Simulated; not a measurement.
# Ba2YRuO6: orbital moments and g values

Aim: the g tensor that the resonance of Ba2YRuO6 should show and the anisotropy of its spins, with the hyperfine coupling at the magnetic ion.

Program: an electronic-structure code. Level of theory: DFT, PBE+U, plane-wave PAW, PAW set soft_2, collinear spin, scalar-relativistic. Results are calculated unless marked as measured.

## Step 1: Starting point

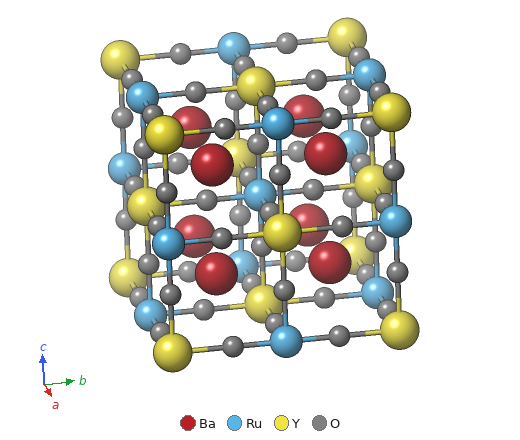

The cell as given, slightly off an axis (barium red, ruthenium blue, yttrium yellow, oxygen grey). This picture shows the conventional cell, with its axes. Some periodic images of atoms are drawn too.

The structure is an entry of the Crystallography Open Database.

The primitive cell that is run holds one Ru ion, whose images are parallel to it.

## Step 2: Spin density and spin-orbit coupling

One collinear run gives the spin density, also at the nuclei; a second pass then couples the two spin channels by spin-orbit coupling for several directions of the moment, which gives orbital moments and direction energies. U = 3 eV on Ru is meant to offset the tendency of semilocal functionals to spread the spin.

File input.yaml:

```yaml
crystal:
  lattice:
    - [0.0, 4.1695, 4.1695]
    - [4.1695, 0.0, 4.1695]
    - [4.1695, 4.1695, 0.0]
  atoms:
    - { symbol: Ba, position: [0.75, 0.75, 0.75] }
    - { symbol: Ba, position: [0.25, 0.25, 0.25] }
    - { symbol: Ru, position: [0.5, 0.5, 0.5], spin: 3.0 }
    - { symbol: "Y", position: [0.0, 0.0, 0.0] }
    - { symbol: O, position: [0.7343, 0.7343, 0.2657] }
    - { symbol: O, position: [0.2657, 0.2657, 0.7343] }
    - { symbol: O, position: [0.7343, 0.2657, 0.7343] }
    - { symbol: O, position: [0.2657, 0.7343, 0.7343] }
    - { symbol: O, position: [0.2657, 0.7343, 0.2657] }
    - { symbol: O, position: [0.7343, 0.2657, 0.2657] }
magnetization:
  spin_polarized: true
kpoints:
  mp_grid: { grid: [4, 4, 4] }
scf:
  lower_state_search: "off"
  occupations: { method: fermi_dirac, width: 0.01 }
hamiltonian:
  xc: pbe
  hubbard: [{ species: Ru, l: d, u_eff: 3 }]
output:
  efg:
    contact_densities: true
    quadrupole_moments_barn: { Ba: 0.236, Ru: 0.079, O: -0.02558 }
  forces: true
  eigenstates:
    nscf_kmesh: { grid: [4, 4, 4] }
    top_band: c71
    magnetocrystalline_anisotropy:
      directions:
# [... lines on directions and stored grids left out ...]
```

Command:

```sh
$ dft run input.yaml --threads 2 --pin off --max-ram 5120MiB --backend cpu --events-out ev --progress --plain --runs-dir out
```

Numbers of over 12 decimals in the logs are rounded to 6 here.

The log of the run:

```text
[...]
Y, Ru, Ba: output.efg is read without spin–orbit coupling, which moves field gradients at and beside such atoms by some per cent and up to a factor of two; PAW files take it under magnetization.noncollinear and magnetization.spin_orbit
Engine: dft, x86_64-unknown-linux-gnu
Pseudopotentials: kind: paw
Pseudopotential: Ba, paw, valence charge 10, recommended cutoff 420 eV (normal), Ba.paw
Pseudopotential: Ru, paw, valence charge 16, recommended cutoff 420 eV (normal), Ru.paw
Pseudopotential: Y, paw, valence charge 11, recommended cutoff 420 eV (normal), Y.paw
Pseudopotential: O, paw, valence charge 6, recommended cutoff 420 eV (normal), O.paw
Functional definition: PBE
  parameter kappa = 0.804
  parameter beta = 0.066725
  exchange = pbe_x(kappa = kappa, mu = beta*pi^2/3)
  correlation = pbe_c(beta = beta)
Crystal: 10 atoms, lattice volume = 144.971 Å³
Basis set: ecut = 420 eV, 2741 PW (Γ), exchange–correlation on 80×80×80 points (8 copies of the dense FFT grid, shifted against one another)
Bands: 53, of which v1, the nominal top of the filled ones, is band 42 counted from 1 (41 counted from 0)
Symmetry: 48 space group operations
Space group: Fm-3m (ITA 225), of the structure as read, at distance tolerance 5.3e-5 Å
Magnetic group: BNS 225.116 (UNI 1618), of the structure as read, at distance tolerance 5.3e-5 Å
k-points: 8 of 64
Non-local potential: Ba, projectors of the file, l = 0: 3, l = 1: 2, l = 2: 2, l = 3: 2
Non-local potential: Ru, projectors of the file, l = 0: 3, l = 1: 2, l = 2: 2, l = 3: 1
Non-local potential: Y, projectors of the file, l = 0: 3, l = 1: 2, l = 2: 2, l = 3: 1
Non-local potential: O, projectors of the file, l = 0: 2, l = 1: 2, l = 2: 1
PAW form: soft (Blöchl's): semilocal exchange-correlation on the pseudo side does not see the compensation charge
PAW one-centre angular grid: Ba, 194 points (default); XC on 64 Gauss nodes
PAW one-centre angular grid: Ru, 590 points (default); XC on 64 Gauss nodes
PAW one-centre angular grid: Y, 590 points (default); XC on 64 Gauss nodes
PAW one-centre angular grid: O, 110 points (default); XC on 64 Gauss nodes
Initial density: superposition of atomic densities (chi_scale 0.1, normalization cell, long waves kept (reshape's long-wave potential 0.01 eV rms))
Starting moments: Σ|m| = 3 μB on 1 of 10 sites
Initial wavefunctions: pseudopotential atomic-orbital guess
Functional: x = pbe(κ = 0.804, μ = 0.219515), c = pbe(β = 0.066725)
SCF iter   1: F=—  HF=-25046.797410 eV  |F-HF|=—  |Δ(HF+E_count)|=         —  Δρ=6.74e-2 (↑6.74e-2 ↓5.15e-2)  dr2=5.17e1  dr2_m=2.95e-1  M=2.721 μB ∫|m|=2.983 μB  β_m=0.30  ethr=3.10e-3  ⟨swp⟩=9.8  Hψ=3943  notcnv=0  defer=1
preconditioner: auto → Resta (q_TF=auto, 2.486 Å⁻¹)  ε∞=5.2  [insulator: Δε(μ)=0.038 eV  Ē_g=11.988 eV  σ=0.010 eV  W_gap=0.74  n_scr=26 (ndim 8)  ℏωp=24.5 eV  f_vac=0.000  D(μ)=2.86/eV (n_scr^D=14)  ε∞_Penn≈5.2]
spin=Collinear: Resta preconditioning applied to the charge; magnetization (m = ρ↑ − ρ↓) channel mixes plain (no charge-response kernel on spin).
SCF iter   2: F=—  HF=-25039.474703 eV  |F-HF|=—  |Δ(HF+E_count)|=    7.32e0  Δρ=3.01e-2 (↑3.01e-2 ↓2.63e-2)  dr2=9.01e0  dr2_m=2.19e-1  M=3.000 μB ∫|m|=3.258 μB  β_m=0.30  ethr=3.10e-3  ⟨swp⟩=4.0  Hψ=2005  notcnv=0  defer=70
SCF iter   3: F=—  HF=-25038.026440 eV  |F-HF|=—  |Δ(HF+E_count)|=    1.45e0  Δρ=1.88e-2 (↑1.88e-2 ↓1.43e-2)  dr2=8.51e-1  dr2_m=1.32e-1  M=3.000 μB ∫|m|=3.213 μB  β_m=0.30  ethr=3.10e-3  ⟨swp⟩=4.1  Hψ=1965  notcnv=0  defer=86
SCF iter   4: F=—  HF=-25038.039423 eV  |F-HF|=—  |Δ(HF+E_count)|=   1.30e-2  Δρ=1.35e-2 (↑1.35e-2 ↓8.00e-3)  dr2=4.31e-1  dr2_m=7.26e-2  M=3.000 μB ∫|m|=3.188 μB  β_m=0.30  ethr=1.03e-3  ⟨swp⟩=3.5  Hψ=1784  notcnv=0  defer=85
Mixer restart at iter 4: flushing history
spin-set hold released at iteration 4 (the charge has settled, or the pull on large starting moments outlasts its swing): the magnetisation degrees of freedom join the quasi-Newton model from the next iteration; the mixer history was flushed
SCF iter   5: F=—  HF=-25038.031989 eV  |F-HF|=—  |Δ(HF+E_count)|=   7.43e-3  Δρ=7.53e-3 (↑7.53e-3 ↓5.40e-3)  dr2=3.99e-2  dr2_m=4.85e-2  M=3.000 μB ∫|m|=3.165 μB  β_m=0.39  ethr=5.19e-4  ⟨swp⟩=2.6  Hψ=1188  notcnv=0  defer=85
SCF iter   6: F=—  HF=-25038.089863 eV  |F-HF|=—  |Δ(HF+E_count)|=   5.79e-2  Δρ=4.73e-3 (↑4.73e-3 ↓4.20e-3)  dr2=1.46e-2  dr2_m=2.34e-2  M=3.000 μB ∫|m|=3.142 μB  β_m=0.59  ethr=4.80e-5  ⟨swp⟩=3.1  Hψ=1699  notcnv=0  defer=88
SCF iter   7: F=—  HF=-25038.135214 eV  |F-HF|=—  |Δ(HF+E_count)|=   4.54e-2  Δρ=1.42e-3 (↑1.42e-3 ↓1.38e-3)  dr2=1.01e-3  dr2_m=2.36e-3  M=3.000 μB ∫|m|=3.108 μB  β_m=0.85  ethr=1.76e-5  ⟨swp⟩=3.6  Hψ=1672  notcnv=0  defer=89
SCF iter   8: F=—  HF=-25038.137998 eV  |F-HF|=—  |Δ(HF+E_count)|=   2.78e-3  Δρ=3.49e-4 (↑2.91e-4 ↓3.49e-4)  dr2=3.88e-4  dr2_m=1.57e-5  M=3.000 μB ∫|m|=3.097 μB  β_m=0.75  ethr=1.22e-6  ⟨swp⟩=2.6  Hψ=1607  notcnv=0  defer=91
SCF iter   9: F=—  HF=-25038.137907 eV  |F-HF|=—  |Δ(HF+E_count)|=   9.01e-5  Δρ=5.02e-5 (↑5.02e-5 ↓4.11e-5)  dr2=1.26e-5  dr2_m=1.31e-6  M=3.000 μB ∫|m|=3.096 μB  β_m=0.88  ethr=4.67e-7  ⟨swp⟩=2.2  Hψ=1387  notcnv=0  defer=91
SCF iter  10: F=—  HF=-25038.137909 eV  |F-HF|=—  |Δ(HF+E_count)|=   1.17e-6  Δρ=1.79e-5 (↑1.39e-5 ↓1.79e-5)  dr2=1.63e-6  dr2_m=9.94e-8  M=3.000 μB ∫|m|=3.096 μB  β_m=0.94  ethr=1.52e-8  ⟨swp⟩=2.0  Hψ=1427  notcnv=0  defer=91
SCF iter  11: F=-25038.137909 eV  HF=-25038.137909 eV  |F-HF|=1.90e-8  |Δ(HF+E_count)|=   1.51e-7  Δρ=2.51e-6 (↑2.09e-6 ↓2.51e-6)  dr2=3.49e-8  dr2_m=1.05e-9  M=3.000 μB ∫|m|=3.096 μB  ethr=1.20e-10  ⟨swp⟩=17.2  Hψ=7284  notcnv=0
the search or the solves at the SCF's close seem to have found levels that the self-consistency loop had missed (the run counts 1). By its estimate they hold under 1e-12 electrons; where the run keeps them, the occupations were computed again with them
SCF 1 converged in 11 iterations: F = -25038.137909 eV  dr2 = 3.49e-8
  greatest PAW one-centre occupation: 0.999 electrons in one spin orbital (limit 2), on the Ru atom at site 2 (counted from 0), in its partial waves of l = 0
NSCF: frozen V_eff on 8 k-points
Magnetocrystalline anisotropy: 0 of 8 k-points coupled
Magnetocrystalline anisotropy: 8 of 8 k-points coupled
WARN: output.eigenstates.magnetocrystalline_anisotropy: its error can be most of it. The directions' energies differ by 1.18e-6 eV, and taking the induced magnetisation to first order in the spin–orbit coupling leaves an estimated error of 6.42e-6 eV. Compare self-consistent runs with magnetization.spin_orbit
SCF converged after 11 iterations
Magnetization: 3.0000 μB (43.0000 up, 40.0000 down)
Absolute magnetization: 3.1033 μB (∫|ρ↑−ρ↓|, with the PAW one-centre terms)
Spin contamination: 0.0106 ħ² per cell (⟨S²⟩ above its minimum at these occupations)
Per-site moments (μB) at R_I (Å): [(0.013407, 1.217365), (0.013407, 1.217365), (1.563676, 0.805954), (0.0029748, 0.91396482375), (0.107293, 0.805954), (0.107293, 0.805954), (0.107293, 0.805954), (0.107293, 0.805954), (0.107293, 0.805954), (0.107293, 0.805954)]
Free energy (F): -25038.137909 eV
Harris-Foulkes:  -25038.137909 eV  (|F-HF|=1.90e-8)
Internal energy: -25038.137909 eV  (E = F + TS)
E sigma→0 (E₀):  -25038.137909 eV
Fermi energy:    10.802779 eV
[...]
--- Forces (eV/Å), atoms counted from 1 ---
  atom   1  Ba    -0.00000000    -0.00000000     0.00000000
  atom   2  Ba     0.00000000    -0.00000000     0.00000000
  atom   3  Ru     0.00000000     0.00000000     0.00000000
  atom   4  Y     -0.00000000     0.00000000    -0.00000000
  atom   5  O      0.00000000     0.00000000     0.25336971
  atom   6  O     -0.00000000     0.00000000    -0.25336971
  atom   7  O     -0.00000000     0.25336971     0.00000000
  atom   8  O      0.25336971     0.00000000    -0.00000000
  atom   9  O      0.00000000    -0.25336971     0.00000000
  atom  10  O     -0.25336971    -0.00000000     0.00000000
  max |Σ_I F_I| component: 2.17e-18 eV/Å
--- PAW observables at the nuclei: V_zz in 10²¹ V/m², potentials from the cell's mean, atoms counted from 1 ---
  atom   1  Ba V_zz =    -0.000000   η = 0.0000   by run symmetry: forbidden   C_q = -0.0000 MHz
            electrostatic potential = -9626.916155 V   contact ρ = 2065456.467893 e/Å³   contact ρ_s (e/Å³): all electrons +1.017915, valence +0.987372
  atom   2  Ba V_zz =    -0.000000   η = 0.0000   by run symmetry: forbidden   C_q = -0.0000 MHz
            electrostatic potential = -9626.916155 V   contact ρ = 2065456.467893 e/Å³   contact ρ_s (e/Å³): all electrons +1.017915, valence +0.987372
  atom   3  Ru V_zz =    +0.000000   η = 0.0000   by run symmetry: forbidden   C_q = +0.0000 MHz
            electrostatic potential = -6791.198277 V   contact ρ = 719501.664632 e/Å³   contact ρ_s (e/Å³): all electrons -4.783716, valence +6.407089
  atom   4  Y  V_zz =    -0.000000   η = 0.0000   by run symmetry: forbidden
            electrostatic potential = -5719.129014 V   contact ρ = 443892.332033 e/Å³   contact ρ_s (e/Å³): all electrons -0.519533, valence -0.521508
[...]
atom   9  O  V_zz =    +5.152427   η = 0.0000   by run symmetry: allowed   C_q = -3.1869 MHz
            electrostatic potential = -627.942924 V   contact ρ = 2157.552748 e/Å³   contact ρ_s (e/Å³): all electrons +0.045612, valence +0.212035
  atom  10  O  V_zz =    +5.152427   η = 0.0000   by run symmetry: allowed   C_q = -3.1869 MHz
            electrostatic potential = -627.942924 V   contact ρ = 2157.552748 e/Å³   contact ρ_s (e/Å³): all electrons +0.045612, valence +0.212035
--- Band table (eV; the first three rows and the last of 16) ---
[...]
Occupation matrices written to <dir>
```

Run time: 1.7 min. Hardware: 2 threads of Intel Xeon Platinum 8488C (Sapphire Rapids), shared host; peak memory 0.73 GiB.

The cell carries 3.00 μB, S = 3/2 on each ion. Ru (atom 3) has 6 O at 1.95 Å round it and 1.56 μB in its sphere.

From the anisotropy table, summed over the spheres:

| direction | energy (meV) | orbital moment (μB) | on atom 3 (μB) |
| --- | --- | --- | --- |
| [1 0 0] | 0.0000 | 0.0098 | -0.0103 |
| [0 1 0] | 0.0000 | 0.0098 | -0.0103 |
| [0 0 1] | 0.0000 | 0.0098 | -0.0103 |
| [1 1 0] | 0.0009 | 0.0098 | -0.0104 |
| [1 0 1] | 0.0009 | 0.0098 | -0.0104 |
| [0 1 1] | 0.0009 | 0.0098 | -0.0104 |
| [1 1 1] | 0.0012 | 0.0098 | -0.0105 |

With g(n) = 2.0023 + L(n)/S, L and S summed over the cell's ions (S = 3/2), fitted to a symmetric tensor and averaged over the point group, the principal values are:

g = 2.0088, isotropic.

The direction energies per ion, fitted to a tensor and divided by S(S − 1/2), give D = 0.

Isotropic hyperfine couplings from the spin density at the nuclei:

| atom | nucleus | atoms with this value | A_iso (MHz) |
| --- | --- | --- | --- |
| 3 | ⁹⁹Ru | 1 | 48.4 |
| 1 | ¹³⁷Ba | 2 | 25.1 |
| 4 | ⁸⁹Y | 1 | 5.6 |
| 5 | ¹⁷O | 6 | -1.4 |

The ion's own value rests on core polarisation and comes out too small in this program at this level.

## Step 3: Levels and settings side by side

No level is known beforehand to be right for these quantities, so the functional, U, numerical settings and the datasets are varied. All functionals run on PAW datasets made for PBE. Left out: LDA, where the moment isn't a whole number.

Times are on 2 threads of Intel Xeon Platinum 8488C (Sapphire Rapids), shared host.

| run | mesh | time | moment (μB) | g₁ | g₂ | g₃ | D (MHz) | A_iso ⁹⁹Ru (MHz) | A_iso ¹³⁷Ba (MHz) |
| --- | --- | --- | --- | --- | --- | --- | --- | --- | --- |
| PBE+U Ru 3 eV | 4×4×4 | 1.7 min | 3.00 | 2.0088 | 2.0088 | 2.0088 | 0 | 48.4 | 25.1 |
| PBE | 4×4×4 | 1.7 min | 3.00 | 1.9964 | 1.9964 | 1.9964 | 0 | 46.9 | 26.9 |
| PBE+U Ru 3 eV, cutoff 750 eV | 4×4×4 | 2.2 min | 3.00 | 2.0088 | 2.0088 | 2.0088 | 0 | 48.2 | 25.1 |
| PBEsol+U Ru 3 eV | 4×4×4 | 2.4 min | 3.00 | 2.0080 | 2.0080 | 2.0080 | 0 | 43.2 | 26.2 |
| PBE+U Ru 3 eV, JTH datasets | 4×4×4 | 1.8 min | 3.00 | 2.0035 | 2.0035 | 2.0035 | 0 | 52.2 | 25.8 |

## Step 4: Summary of results

| Property | Result |
| --- | --- |
| spin | S = 3/2 on Ru, 6 O at 1.95 Å |
| g | 2.0088 (isotropic) |
| D | 0 |
| A_iso on Ru, atom 3 | 48.4 MHz (⁹⁹Ru) |
| A_iso on Ba, atom 1 | 25.1 MHz (¹³⁷Ba) |
| A_iso on Y, atom 4 | 5.6 MHz (⁸⁹Y) |
| A_iso on O, atom 5 | -1.4 MHz (¹⁷O), unsettled: -1.7 to -0.5 over the runs |

What this shows: As a paramagnet of local spins, Ba2YRuO6 has S = 3/2 on each ion and g = 2.0088 (isotropic), with D = 0 by symmetry (PBE+U Ru 3 eV); the run puts the contact coupling on Ru at 48 MHz. The mean g shift is -0.006 at U = 0 eV and +0.007 at U = 3 eV. The run with cutoff 750 eV moves g by less than 0.0001. Over the levels the principal g values move by up to 0.0124. Other datasets (JTH, at their own cutoff of 1800 eV) move it by 0.0053. The ion's own sphere gives a mean shift of -0.007 against +0.007 for the cell: the other atoms add a large share of the orbital moment. Orbital moments are counted in the atomic spheres alone. The contact coupling of a d ion comes from core polarisation, which the runs underestimate, at times by more than half, by the functional and perhaps by the program's treatment of the core; the orbital part of the hyperfine coupling isn't included. Contact couplings are scalar-relativistic, without spin-orbit terms, which matters on the heavy nuclei. The parallel pattern is a device, not a claim about the crystal's order. In it the couplings also hold the fields sent by neighbouring ions, which cancel in part in other patterns, so they aren't those of a dilute ion.

[Logs are printed without paths, hosts, clocks, repeated set-up lines and the standing remarks that a program may print on its own settings, such as how far it seeks lower states.]

[Hosts, paths, dates, database ids (printed as entryN), source tags and the programs' standing remarks are cut or masked in the printed files.]

[A later check with an all-electron program, on Mn²⁺ in one crystal, gave about the same coupling, so for Mn the shortfall against experiment is probably not the program's treatment of the core; other ions were not checked so.]
